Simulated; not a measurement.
## Moving the knobs of a GW run on KMgH3 (Pm-3m)

Aim: change settings of a G0W0 run on KMgH3 (Pm-3m) and see what moves.

Main program and level: unnamed code; G0W0 on LDA, plane waves, PAW.

### 1. The starting structure

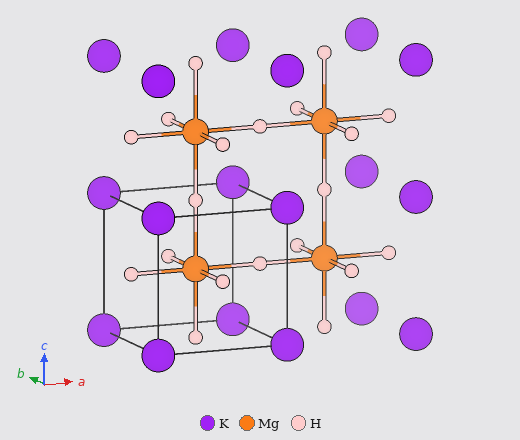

The starting structure, seen slightly off an axis (potassium purple, magnesium orange, hydrogen pink). 2×1×2 cells are drawn. Some periodic images of atoms are drawn too.

Coordinates:

```cif
data_structure
_symmetry_space_group_name_H-M 'P 1'
_symmetry_Int_Tables_number 1
_cell_length_a 4.0250
_cell_length_b 4.0250
_cell_length_c 4.0250
_cell_angle_alpha 90.000
_cell_angle_beta 90.000
_cell_angle_gamma 90.000
_cell_volume 65.21
loop_
_atom_site_label
_atom_site_type_symbol
_atom_site_fract_x
_atom_site_fract_y
_atom_site_fract_z
_atom_site_occupancy
K1 K 0.00000 0.00000 0.00000 1
Mg2 Mg 0.50000 0.50000 0.50000 1
H3 H 0.00000 0.50000 0.50000 1
H4 H 0.50000 0.00000 0.50000 1
H5 H 0.50000 0.50000 0.00000 1
```

The cell and positions come from the Crystallography Open Database and are kept as given unless a step says otherwise. The default PAW set here is soft_2. Its files were made with PBE.

### 2. The base run: 4×4×4 mesh, 194 empty bands, screening to 120 eV

Now the one-shot GW correction: screening in the RPA, then the self-energy of the levels asked for.

input.yaml

```yaml
crystal:
  lattice:
    - [4.025, 0.0, 0.0]
    - [0.0, 4.025, 0.0]
    - [0.0, 0.0, 4.025]
  atoms:
    - { symbol: K, position: [0.0, 0.0, 0.0] }
    - { symbol: Mg, position: [0.5, 0.5, 0.5] }
    - { symbol: H, position: [0.0, 0.5, 0.5] }
    - { symbol: H, position: [0.5, 0.0, 0.5] }
    - { symbol: H, position: [0.5, 0.5, 0.0] }
kpoints:
  mp_grid: { grid: [4, 4, 4] }
hamiltonian:
  xc: lda
scf:
  occupations: { method: fixed }
gw:
  n_empty_bands: 194
  ecut_chi: 120
  qp_bands: [v2, c2]
  qp_kpoints: band_edges
  screening: { model: contour_deformation }
```

On the command line:

```bash
$ dft run input.yaml --threads 3 --pin off --max-ram 92160MiB --backend cuda --events-out ev --progress --plain --runs-dir out --devices 1 --max-vram 13GiB
```

Numbers of over 12 decimals in the logs are rounded to 6 here.

Log:

```text
GPUs: using 1 of 1 available (devices: 1).
Engine: dft, x86_64-unknown-linux-gnu
Pseudopotentials: kind: paw
Pseudopotential: K, paw, valence charge 9, recommended cutoff 420 eV (normal), K.paw
Pseudopotential: Mg, paw, valence charge 10, recommended cutoff 420 eV (normal), Mg.paw
Pseudopotential: H, paw, valence charge 1, recommended cutoff 420 eV (normal), H.paw
Functional definition: SPW92
  exchange = slater_x
  correlation = pw_c
device memory: the entry about to start is reckoned to put 0.5 GiB on a device that reports 50.2 GiB free (of which the cap on the GPU budget leaves the run 13.0 GiB)
GPU FFT provider: cuFFT
GPU libraries: cuBLAS 13.8.2, cuFFT 12.4.0, cuSOLVER 12.3.4
Crystal: 5 atoms, lattice volume = 65.208 Å³
Basis set: ecut = 420 eV, 1309 PW (Γ)
Bands: 16, of which v1, the nominal top of the filled ones, is band 11 counted from 1 (10 counted from 0)
Symmetry: 48 space group operations
Space group: Pm-3m (ITA 221), of the structure as read, at distance tolerance 4.0e-5 Å
k-points: 10 of 64
Non-local potential: K, projectors of the file, l = 0: 3, l = 1: 2, l = 2: 2
Non-local potential: Mg, projectors of the file, l = 0: 3, l = 1: 2, l = 2: 1
Non-local potential: H, projectors of the file, l = 0: 2, l = 1: 1
PAW form: soft (Blöchl's): semilocal exchange-correlation on the pseudo side does not see the compensation charge
PAW frozen core: K, regenerated for the run's functional, and the local potential with it (the file was generated under x = pbe(κ = 0.804, μ = 0.219515), c = pbe(β = 0.066725))
PAW frozen core: Mg, regenerated for the run's functional, and the local potential with it (the file was generated under x = pbe(κ = 0.804, μ = 0.219515), c = pbe(β = 0.066725))
PAW one-centre angular grid: K, 110 points (default); XC on 64 Gauss nodes
PAW one-centre angular grid: Mg, 110 points (default); XC on 64 Gauss nodes
PAW one-centre angular grid: H, 110 points (default); XC on 64 Gauss nodes
Initial density: superposition of atomic densities (neutral atoms: chi_scale 0, normalization atom), corrected by the library's trained network
Initial wavefunctions: pseudopotential atomic-orbital guess
GPU buffer pool allocated for 19683 grid points (all kernels)
GPU transforms: local potential and band sums: pruned to the plane-wave sphere, on 27×27×27
Functional: x = slater, c = lda
SCF iter   1: F=—  HF=-3446.312682 eV  |F-HF|=—  |Δ(HF+E_count)|=         —  Δρ=1.16e-2  dr2=6.48e-2  ethr=1.77e-3  ⟨swp⟩=4.5  Hψ=744  notcnv=0  defer=21
preconditioner: auto → Resta (q_TF=auto, 2.276 Å⁻¹)  ε∞=2.4  [insulator: Δε(μ)=1.909 eV  Ē_g=13.402 eV  n_scr=18 (ndim 8)  ℏωp=15.9 eV  f_vac=0.000  ε∞_Penn≈2.4]
[...]
E_vxc        = -235.487970  (∫ρ·V_xc dr)
  E_paw        = -1015.103298  (= ΣΔE_a)
  E_vpaw       = -60.665577  (= ΣTr[D̂ρ^β])
  E_aug_tail   = -0.003154  (compensation charges beyond the density's cutoff)
  E_ewald      = -1264.876380
  E_core_change = 0.407979  (= ΣΔE_core)
  E_smearing   = -0.000000  (= −TS)
  E_closure    = -0.000000  (closes the sum)
  Σ components = -3446.284725   (vs F -3446.284725, Δ=0.00e0)
--- Band table (eV; the first three rows and the last of 10) ---
  k-point 0: bands = [... 7 lower, -9.4532, -2.6506, 2.4810, 2.4810, 8.4659, 8.4659, 8.4659, 10.8138, ... 1 higher]
  k-point 1: bands = [... 7 lower, -9.4424, -2.0673, 1.5448, 2.7071, 8.2559, 8.2559, 8.9244, 9.5187, ... 1 higher]
  k-point 2: bands = [... 7 lower, -9.4315, -0.9549, 0.1003, 2.9750, 8.0348, 8.0348, 8.5165, 10.2954, ... 1 higher]
  k-point 9: bands = [... 7 lower, -9.5975, 0.8149, 0.8149, 0.8149, 5.0317, 8.3310, 8.3310, 8.3310, ... 1 higher]
--- G₀W₀: contour deformation, 7 samples at zero and on the imaginary axis and 1 off it, 64 q-points, 194 empty bands' worth ---
  eigenvalues of the whole cell's RPA ε∞ on this k-mesh (on a slab, of 1 + 4πα/V) = 3.5661, 3.5661, 3.5661; static W/v taken at q = 0 is 0.280416
  bands read: the sum over 205 bands ends inside a degenerate multiplet in 3 slots, whose members it reads at an even weight; the widest, k=0: bands 205 to 207 (counted from 1) at 1/3 each
  gw.qp_kpoints: band_edges: 7 of 10 stored k-points solved, in 1 pass; an edge of the gap read off the rows below is read off those points alone
    valence top: of the k-points left out ik 4 came nearest to being solved in a further pass, in band 11 (counted from 1, as in the quasiparticle table): it holds the edge there only if its correction is more favourable than any solved in that band by at least 0.864 eV; those differ by 0.055 eV
    conduction bottom: of the k-points left out ik 7 came nearest to being solved in a further pass, in band 12 (counted from 1, as in the quasiparticle table): it holds the edge there only if its correction is more favourable than any solved in that band by at least 1.847 eV; those differ by 0.303 eV
    ik  band        ε_KS         Σx   Σc(E_QP)       V_xc       Z   E_QP_lin       E_QP  E_QP is
     0    10      2.4810   -13.9904     1.9874   -10.6784  0.7639     1.1277     1.1564  root
     0    11      2.4810   -13.9904     1.9874   -10.6784  0.7639     1.1277     1.1564  root
     0    12      8.4659    -4.8888    -4.0236    -9.8045  0.7937     9.3707     9.3579  root
     0    13      8.4659    -4.8888    -4.0236    -9.8045  0.7937     9.3707     9.3579  root
     1    10      1.5448   -14.3132     2.2647   -10.7406  0.7549     0.2035     0.2368  root
     1    11      2.7071   -14.0955     1.9304   -10.8232  0.7655     1.3372     1.3653  root
     1    12      8.2559    -4.8110    -4.0729    -9.9117  0.7966     9.3003     9.2835  root
     1    13      8.2559    -4.8110    -4.0729    -9.9117  0.7966     9.3003     9.2835  root
[...]
9    10      0.8149   -14.5659     2.6067   -10.6111  0.7430    -0.5746    -0.5333  root
     9    11      0.8149   -14.5659     2.6067   -10.6111  0.7430    -0.5746    -0.5333  root
     9    12      5.0317    -5.8914    -3.4798   -10.2290  0.8073     5.8972     5.8895  root
     9    13      8.3310    -4.4530    -3.9930    -9.2929  0.7988     9.1896     9.1779  root
[key lines of the parts left out:]
SCF converged after 6 iterations
Free energy (F): -3446.284725 eV
Fermi energy:    2.974988 eV
```

It took 6.9 s on 1 × NVIDIA H100 80GB HBM3 (shared by 6 runs) with 3 threads of AMD EPYC 7R13 (Zen 3), shared host; peak memory 1.1 GiB.

Reading the cycles: dr2 is the Hartree energy of the density residual (eV), the measure of convergence; HF is the Harris–Foulkes estimate of the energy, which meets the free energy F at convergence.

Numbers from this step:

```yaml
bands_summed: 205
rpa_eps_infinity_on_this_mesh_eigenvalues: 3.566, 3.566, 3.566
plane_waves_in_the_screening_matrix: 179
q_points_in_the_mesh: 64
g0w0_gap_on_the_mesh: 4.294 eV
k_of_the_valence_top: 0, 0, -0.5
k_of_the_conduction_bottom: -0.5, -0.5, -0.5
starting_gap_on_the_mesh: 2.057 eV
z_at_the_valence_top: 0.7663
z_at_the_conduction_bottom: 0.8073
least_direct_g0w0_gap_on_the_computed_points: 6.423 eV
```

The gap on the mesh goes from 2.06 eV to 4.29 eV, a correction of +2.24 eV. Between the two edge states, bare exchange in place of the xc potential would open the gap by 7.62 eV, and correlation takes back 5.39 eV.

### 3. Variant: coarser q mesh

input.yaml, as its differences from that of step 2:

```diff
@@ -18,4 +18,4 @@
 gw:
-  n_empty_bands: 194
-  ecut_chi: 120
+  n_empty_bands: 148
+  ecut_chi: 100
   qp_bands: [v2, c2]
@@ -23 +23,2 @@
   screening: { model: contour_deformation }
+  q_mesh: [2, 2, 2]
```

Log:

```text
GPUs: using 1 of 1 available (devices: 1).
[...]
GPU FFT provider: cuFFT
GPU libraries: cuBLAS 13.8.2, cuFFT 12.4.0, cuSOLVER 12.3.4
Crystal: 5 atoms, lattice volume = 65.208 Å³
Basis set: ecut = 420 eV, 1309 PW (Γ)
Bands: 16, of which v1, the nominal top of the filled ones, is band 11 counted from 1 (10 counted from 0)
[... 1 set-up line as in the run before ...]
[...]
k-points: 10 of 64
[...]
GPU buffer pool allocated for 19683 grid points (all kernels)
[...]
SCF iter   1: F=—  HF=-3446.312682 eV  |F-HF|=—  |Δ(HF+E_count)|=         —  Δρ=1.16e-2  dr2=6.48e-2  ethr=1.77e-3  ⟨swp⟩=4.5  Hψ=744  notcnv=0  defer=21
[...]
SCF iter   6: F=-3446.284725 eV  HF=-3446.284725 eV  |F-HF|=1.33e-9  |Δ(HF+E_count)|=   7.48e-8  Δρ=2.37e-6  dr2=4.55e-9  ethr=4.55e-10  ⟨swp⟩=6.3  Hψ=691  notcnv=0
SCF 1 converged in 6 iterations: F = -3446.284725 eV  dr2 = 4.55e-9
[...]
NSCF: frozen V_eff on 10 k-points, pencils in batches of 32, up to order 64
[...]
NSCF: frozen V_eff on 10 k-points
G₀W₀ screening: q 1/4
[... further progress lines ...]
SCF converged after 6 iterations
Free energy (F): -3446.284725 eV
[...]
Internal energy: -3446.284725 eV  (E = F + TS)
E sigma→0 (E₀):  -3446.284725 eV
Fermi energy:    2.974988 eV
[...]
--- Band table (eV; the first three rows and the last of 10) ---
  k-point 0: bands = [... 7 lower, -9.4532, -2.6506, 2.4810, 2.4810, 8.4659, 8.4659, 8.4659, 10.8138, ... 1 higher]
  k-point 1: bands = [... 7 lower, -9.4424, -2.0673, 1.5448, 2.7071, 8.2559, 8.2559, 8.9244, 9.5187, ... 1 higher]
  k-point 2: bands = [... 7 lower, -9.4315, -0.9549, 0.1003, 2.9750, 8.0348, 8.0348, 8.5165, 10.2954, ... 1 higher]
  k-point 9: bands = [... 7 lower, -9.5975, 0.8149, 0.8149, 0.8149, 5.0317, 8.3310, 8.3310, 8.3310, ... 1 higher]
[...]
0    10      2.4810   -14.4070     2.4054   -10.6784  0.7549     1.1246     1.1578  root
     0    11      2.4810   -14.4070     2.4054   -10.6784  0.7549     1.1246     1.1578  root
     0    12      8.4659    -4.6500    -4.2458    -9.8045  0.7853     9.3893     9.3745  root
     0    13      8.4659    -4.6500    -4.2458    -9.8045  0.7853     9.3893     9.3745  root
     1    10      1.5448   -14.4787     2.4691   -10.7406  0.7510     0.2432     0.2757  root
     1    11      2.7071   -14.4371     2.3023   -10.8232  0.7576     1.3651     1.3955  root
     1    12      8.2559    -4.6213    -4.2611    -9.9117  0.7893     9.3032     9.2851  root
     1    13      8.2559    -4.6213    -4.2611    -9.9117  0.7893     9.3032     9.2851  root
[...]
9    10      0.8149   -14.8040     2.8513   -10.6111  0.7392    -0.5702    -0.5266  root
     9    11      0.8149   -14.8040     2.8513   -10.6111  0.7392    -0.5702    -0.5266  root
     9    12      5.0317    -5.5779    -3.7662   -10.2290  0.7957     5.9269     5.9166  root
     9    13      8.3310    -4.3446    -4.1110    -9.2929  0.7913     9.1815     9.1683  root
```

Run time: 8.6 s. Hardware: 1 × NVIDIA H100 80GB HBM3 (shared by 6 runs) with 3 threads; peak memory 1 GiB; 6.3 s of CPU time.

Against the base:

| setting | base | variant |
| --- | --- | --- |
| empty bands | 194 | 148 |
| screening cutoff (eV) | 120 | 100 |
| q mesh | - | [2, 2, 2] |

| quantity | variant | base |
| --- | --- | --- |
| starting gap on the mesh | 2.057 | 2.057 |
| G0W0 gap on the mesh | 4.331 | 4.294 |
| least direct G0W0 gap on the computed points | 6.443 | 6.423 |
| Z at the valence top | 0.756 | 0.766 |
| Z at the conduction bottom | 0.796 | 0.807 |

### 4. Variant: all filled levels at the zone centre

input.yaml, as its differences from that of step 3:

```diff
@@ -20,5 +20,4 @@
   ecut_chi: 100
-  qp_bands: [v2, c2]
-  qp_kpoints: band_edges
+  qp_bands: [lowest, c2]
+  qp_kpoints: [[0, 0, 0]]
   screening: { model: contour_deformation }
-  q_mesh: [2, 2, 2]
```

Log:

```text
GPUs: using 1 of 1 available (devices: 1).
[...]
GPU FFT provider: cuFFT
GPU libraries: cuBLAS 13.8.2, cuFFT 12.4.0, cuSOLVER 12.3.4
Crystal: 5 atoms, lattice volume = 65.208 Å³
Basis set: ecut = 420 eV, 1309 PW (Γ)
Bands: 16, of which v1, the nominal top of the filled ones, is band 11 counted from 1 (10 counted from 0)
[... 1 set-up line as in the run before ...]
[...]
k-points: 10 of 64
[...]
GPU buffer pool allocated for 19683 grid points (all kernels)
[...]
SCF iter   1: F=—  HF=-3446.312682 eV  |F-HF|=—  |Δ(HF+E_count)|=         —  Δρ=1.16e-2  dr2=6.48e-2  ethr=1.77e-3  ⟨swp⟩=4.5  Hψ=744  notcnv=0  defer=21
[...]
SCF iter   6: F=-3446.284725 eV  HF=-3446.284725 eV  |F-HF|=1.33e-9  |Δ(HF+E_count)|=   7.48e-8  Δρ=2.37e-6  dr2=4.55e-9  ethr=4.55e-10  ⟨swp⟩=6.3  Hψ=691  notcnv=0
SCF 1 converged in 6 iterations: F = -3446.284725 eV  dr2 = 4.55e-9
[...]
G₀W₀ screening: q 1/10
[... further progress lines ...]
SCF converged after 6 iterations
Free energy (F): -3446.284725 eV
[...]
Internal energy: -3446.284725 eV  (E = F + TS)
E sigma→0 (E₀):  -3446.284725 eV
Fermi energy:    2.974988 eV
[...]
--- Band table (eV; the first three rows and the last of 10) ---
  k-point 0: bands = [... 7 lower, -9.4532, -2.6506, 2.4810, 2.4810, 8.4659, 8.4659, 8.4659, 10.8138, ... 1 higher]
  k-point 1: bands = [... 7 lower, -9.4424, -2.0673, 1.5448, 2.7071, 8.2559, 8.2559, 8.9244, 9.5187, ... 1 higher]
  k-point 2: bands = [... 7 lower, -9.4315, -0.9549, 0.1003, 2.9750, 8.0348, 8.0348, 8.5165, 10.2954, ... 1 higher]
  k-point 9: bands = [... 7 lower, -9.5975, 0.8149, 0.8149, 0.8149, 5.0317, 8.3310, 8.3310, 8.3310, ... 1 higher]
[...]
`?` marks the rows in doubt; gw_qp.tsv's column doubts and the gw_qp event give each row's grounds
[...]
0     1    -70.6925   -60.8851    10.7233   -37.5276  0.7242   -82.4700   -82.4700  linearised_no_bracket ?
     0     2    -38.1186   -52.6183    10.2059   -37.1064  0.7353   -44.6808   -43.4246  root ?
     0     3    -38.1186   -52.6183    10.2059   -37.1064  0.7353   -44.6808   -43.4246  root ?
     0     4    -38.1186   -52.6183    10.2059   -37.1064  0.7353   -44.6808   -43.4246  root ?
     0     5    -25.7946   -35.7124    11.0887   -23.3603  0.6061   -27.0915   -27.0580  root
     0     6     -9.4532   -27.7800     4.5901   -21.0315  0.7665   -11.7019   -11.6116  root
     0     7     -9.4532   -27.7800     4.5901   -21.0315  0.7665   -11.7019   -11.6116  root
     0     8     -9.4532   -27.7800     4.5901   -21.0315  0.7665   -11.7019   -11.6116  root
     0     9     -2.6506   -15.4208     4.1682   -10.0918  0.6473    -3.7719    -3.8114  root
     0    10      2.4810   -13.9904     2.0420   -10.6784  0.7646     1.1847     1.2109  root
     0    11      2.4810   -13.9904     2.0420   -10.6784  0.7646     1.1847     1.2109  root
     0    12      8.4659    -4.8888    -4.0048    -9.8045  0.7939     9.3899     9.3767  root
     0    13      8.4659    -4.8888    -4.0048    -9.8045  0.7939     9.3899     9.3767  root
```

Run time: 10 s. Hardware: 1 × NVIDIA H100 80GB HBM3 (shared by 6 runs) with 3 threads; peak memory 1 GiB.

Absolute levels on the run's own zero. QP, by row:

| k index | band | KS (eV) | Sigma_x (eV) | Sigma_c (eV) | Vxc (eV) | Z | QP linearised (eV) | QP (eV) | source | doubts |
| --- | --- | --- | --- | --- | --- | --- | --- | --- | --- | --- |
| 0 | 1 | -70.69 | -60.89 | 10.72 | -37.53 | 0.7242 | -82.47 | -82.47 | linearised_no_bracket | no_root |
| 0 | 2 | -38.12 | -52.62 | 10.21 | -37.11 | 0.7353 | -44.68 | -43.42 | root | energies_apart |
| 0 | 3 | -38.12 | -52.62 | 10.21 | -37.11 | 0.7353 | -44.68 | -43.42 | root | energies_apart |
| 0 | 4 | -38.12 | -52.62 | 10.21 | -37.11 | 0.7353 | -44.68 | -43.42 | root | energies_apart |
| 0 | 5 | -25.79 | -35.71 | 11.09 | -23.36 | 0.6061 | -27.09 | -27.06 | root |  |
| 0 | 6 | -9.453 | -27.78 | 4.59 | -21.03 | 0.7665 | -11.7 | -11.61 | root |  |
| 0 | 7 | -9.453 | -27.78 | 4.59 | -21.03 | 0.7665 | -11.7 | -11.61 | root |  |
| 0 | 8 | -9.453 | -27.78 | 4.59 | -21.03 | 0.7665 | -11.7 | -11.61 | root |  |
| 0 | 9 | -2.651 | -15.42 | 4.168 | -10.09 | 0.6473 | -3.772 | -3.811 | root |  |
| 0 | 10 | 2.481 | -13.99 | 2.042 | -10.68 | 0.7646 | 1.185 | 1.211 | root |  |
| 0 | 11 | 2.481 | -13.99 | 2.042 | -10.68 | 0.7646 | 1.185 | 1.211 | root |  |
| 0 | 12 | 8.466 | -4.889 | -4.005 | -9.805 | 0.7939 | 9.39 | 9.377 | root |  |
| 0 | 13 | 8.466 | -4.889 | -4.005 | -9.805 | 0.7939 | 9.39 | 9.377 | root |  |

Against the base:

| setting | base | variant |
| --- | --- | --- |
| empty bands | 194 | 148 |
| screening cutoff (eV) | 120 | 100 |
| levels asked | v2 to c2 | lowest to c2 |
| points asked | band edges | [[0, 0, 0]] |

### 5. Summary of results

| Quantity | Value |
| --- | --- |
| base | 4.29 eV, 6.9 s |
| coarser q mesh | 4.33 eV, 8.6 s |
| all filled levels at the zone centre | direct gap at the listed points 8.17 eV, 10 s |

**Reading.** Coarser q mesh: the gap moves by +0.04 eV; such settings are too crude to quote. The variant differs from the base in empty bands, screening cutoff and q mesh together, so the change can't be laid to one of them. All filled levels at the zone centre: only the listed points were computed; the least direct gap there is 8.17 eV, with empty bands, screening cutoff, levels asked and points asked changed against the base. All runs here use a coarse mesh and modest cutoffs; they test settings and are not final values. The 4×4×4 mesh is coarse for this cell (its supercell is 16 Å along the shortest edge). The RPA ε∞ on it, from the LDA start, is 3.57; such meshes misread the long-range screening, most where the gap is narrow. This is the ideal cubic cell; many perovskites, halides above all, are cubic only on average, and local tilts or off-centring can widen the gap.

[Paths, hosts, dates, memory and timing lines, banners, echoed tables and standing remarks are left out of the program output.]

[Logs are printed without paths, hosts, clocks, repeated set-up lines and the standing remarks that a program may print on its own settings, such as how far it seeks lower states.]

[Runs of the session that timed out or met a known fault of the program may be left out.]

[Cells called generated may have been cut or substituted from an entry of the Crystallography Open Database or the Materials Project.]

[Hosts, paths, dates, database ids (printed as entryN), source tags and the programs' standing remarks are cut or masked in the printed files.]
